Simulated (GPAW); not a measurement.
# PtS: what the fields show

Input file:

```
from ase import Atoms
from ase.dft.bandgap import bandgap
from ase.io import write
from ase.units import Bohr, GPa
from gpaw import GPAW, PW
from gpaw.elf import elf_from_dft_calculation

atoms = Atoms(['Pt', 'Pt', 'S', 'S'],
              cell=[[3.49446173, 0.0, 0.0],
                    [0.0, 3.49446173, 0.0],
                    [0.0, 0.0, 6.11629389]],
              scaled_positions=[[0.0, 0.5, 0.0],
                                [0.5, 0.0, 0.5],
                                [0.0, 0.0, 0.25],
                                [0.0, 0.0, 0.75]],
              pbc=True)

calc = GPAW(mode=PW(510),
            xc='revPBE',
            kpts={'size': (5, 5, 3), 'gamma': True},
            occupations={'name': 'fermi-dirac', 'width': 0.01},
            nbands=39,
            convergence={'density': 1e-05, 'energy': 1e-05},
            maxiter=150,
            txt='gpaw.txt')
atoms.calc = calc
energy = atoms.get_potential_energy()
forces = atoms.get_forces()
stress = atoms.get_stress()
calc.write('gs.gpw')
write('result.traj', atoms)
print(f'Energy: {energy:.6f} eV')
print('Forces (eV/A):')
print(forces.round(4))
print('Stress (GPa):', (stress / GPa).round(3))
print('Fermi level:', round(calc.get_fermi_level(), 4), 'eV')
print(f'Gap: {bandgap(calc)[0]:.4f} eV, direct: {bandgap(calc, direct=True)[0]:.4f} eV')

# fields on the real-space grid
write('density.cube', atoms, data=calc.get_pseudo_density() * Bohr**3)
write('potential.cube', atoms, data=calc.get_electrostatic_potential())
write('elf.cube', atoms, data=elf_from_dft_calculation(calc).data)
```

Command:

```sh
OMP_NUM_THREADS=1 python run.py
```

Below, planes, directions and counts refer to the conventional cell (a = 3.49 Å, b = 3.49 Å, c = 6.12 Å, α = 90.00°, β = 90.00°, γ = 90.00°).

Space group P4₂/mmc; a structure from a database of computed crystals, not necessarily the ambient phase; computed pressure about 5 GPa in this cell.

The calculation used GPAW Kohn-Sham DFT of a periodic cell, revPBE, GPAW PAW data sets (gpaw-data 1.2.1) in GPAW 26.7.0.

Core electrons are frozen (PAW), and the valence fields are smoothed inside the atomic spheres.

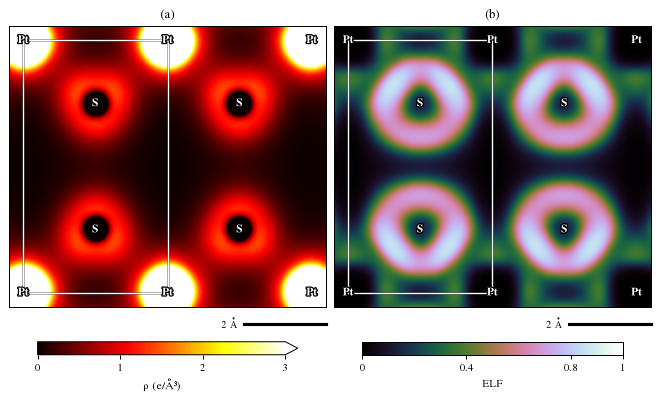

Figure 1. (a) valence electron density; (b) electron localisation function on the (010) plane of the conventional cell.

> Describe what can be read from this map.

The section cuts through Pt and S sites. Pt–S (2.32 Å): the density is about 0.73 e/Å³ at the midpoint; the ELF peaks at about 0.85 in the valence shell of S, 0.8 Å from its nucleus, and is about 0.50 at the midpoint. Between the atoms the lowest density in this plane is 0.02 e/Å³.

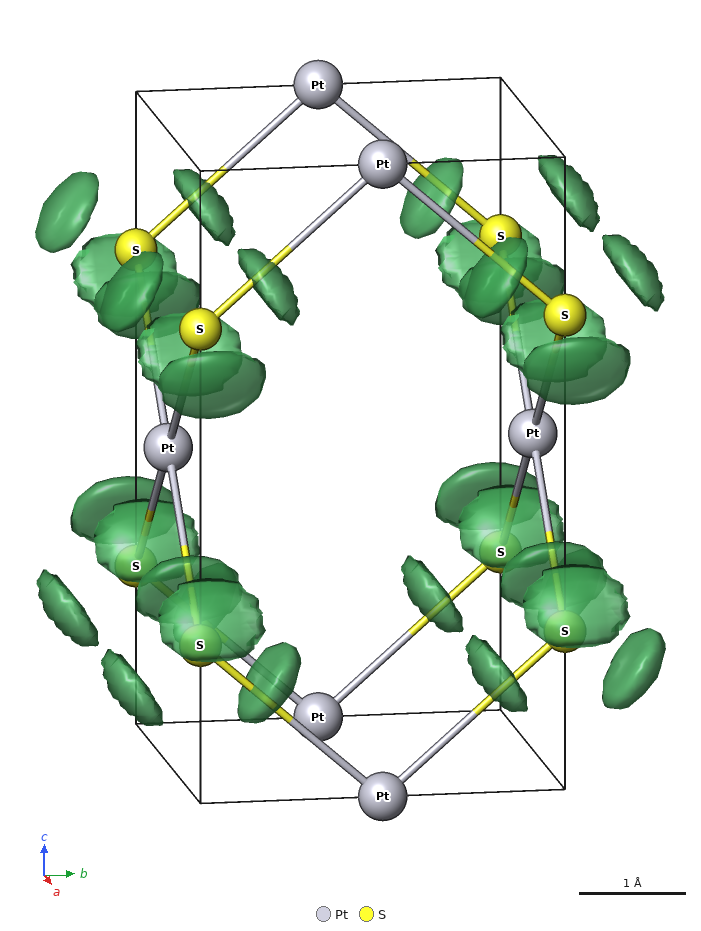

Figure 2. Isosurface of the ELF at 0.8 (green), seen slightly off an axis. Only the valence region is drawn (cores and ρ < 0.01 e/Å³ removed). Sticks mark near contacts.

> Identify the bonds, lone pairs and shells in this picture.

The surface consists of eight lobes of the valence shell of S pointing towards Pt (polar bonds), counted in one cell of 4 atoms. Regions shared between cells count once.

> Does the calculation give a band gap?

It is gapped, with a Kohn–Sham gap of 0.87 eV on the k-point mesh (the band edges may lie off the mesh, which would make the gap smaller).

The GPAW run behind this (4 atoms in its input) took 29 s (wall time) on one thread of Arm Neoverse V1. The host was shared, so the time is rough.
